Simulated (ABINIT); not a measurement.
BN (Qingsongite), treated twice.

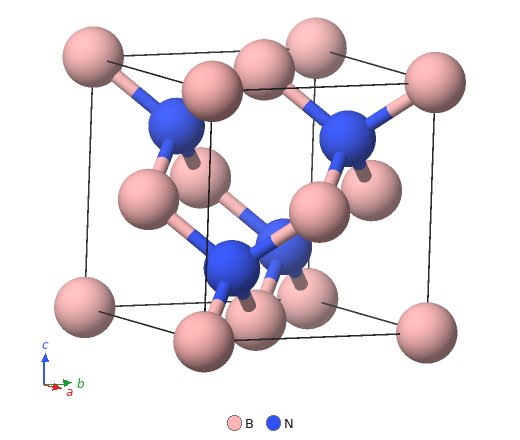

The structure (boron pink, nitrogen blue). Bonds to atoms that aren't drawn are left out. Some periodic images of atoms are drawn too.

```xyz
2
Lattice="0.0000 1.8075 1.8075 1.8075 0.0000 1.8075 1.8075 1.8075 0.0000" Properties=species:S:1:pos:R:3 pbc="T T T"
B     0.0000    0.0000    0.0000
N     0.9037    0.9038    0.9037
```

The cell and positions come from the Crystallography Open Database and are kept as given unless a step says otherwise.

The first (ABINIT, G0W0 on LDA, norm-conserving files, 6×6×6 mesh, 34 bands, screening to 130.6 eV, Godby-Needs plasmon pole) moved the gap on the mesh from 4.42 eV to 6.04 eV.

Question: What gap does the second give (ABINIT, evGW on LDA, norm-conserving files, 6×6×6 mesh, 34 bands, screening to 130.6 eV, Godby-Needs plasmon pole, carried to self-consistency)?

6.63 eV, that is +0.59 eV from the first. Updating W too weakens the screening and widens the gap further.

The 6×6×6 mesh is coarse for this cell, which bears on the long-range parts of exchange and screening.

In the updated screening the q = 0 part is built from Kohn-Sham bands under a rigid shift, the other q from the quasiparticle levels.

Measured cost of this study's runs, whether or not they are used above (ABINIT, LDA, BN, 2 atoms, cutoff 36 Ha), all on 4 MPI ranks of Arm Neoverse N1, shared host:

| run | k-mesh | bands | screening cutoff | frequencies | runs | wall time |
| --- | --- | --- | --- | --- | --- | --- |
| SCF | 10×10×10 | – | – | – | 1 | 7.2 s |
| states at fixed density | 6×6×6 | 42 | – | – | 1 | 8.5 s |
| screening | 6×6×6 | 34 | 4.8 Ha | plasmon pole | 1 | 11 s |
| G0W0 self-energy | 6×6×6 | 34 | 4.8 Ha | plasmon pole | 1 | 3.4 s |
| screening, one cycle | 6×6×6 | 34 | 4.8 Ha | plasmon pole | 6 | 2.8 to 11 s each |
| evGW self-energy, one cycle | 6×6×6 | 34 | 4.8 Ha | plasmon pole | 3 | 38 s each |

Each time is that of one step. Some steps read the files of earlier runs, which need not all be listed here.

[Paths, hosts, dates, memory and timing lines, banners, echoed tables and standing remarks are left out of the program output.]

[Logs are printed without paths, hosts, clocks, repeated set-up lines and the standing remarks that a program may print on its own settings, such as how far it seeks lower states.]

[Runs of the session that timed out or met a known fault of the program may be left out.]

[Hosts, paths, dates, database ids (printed as entryN), source tags and the programs' standing remarks are cut or masked in the printed files.]

[G0W0 gaps are taken among the corrected bands and points alone; a level outside them can change the order at an edge.]

[Where the unnamed code stands beside ABINIT at settings called matched, ABINIT's density can come from a denser mesh and the files from another edition; pairs whose starting gaps differed by over 0.03 eV were left out, so agreement reads better than it is.]
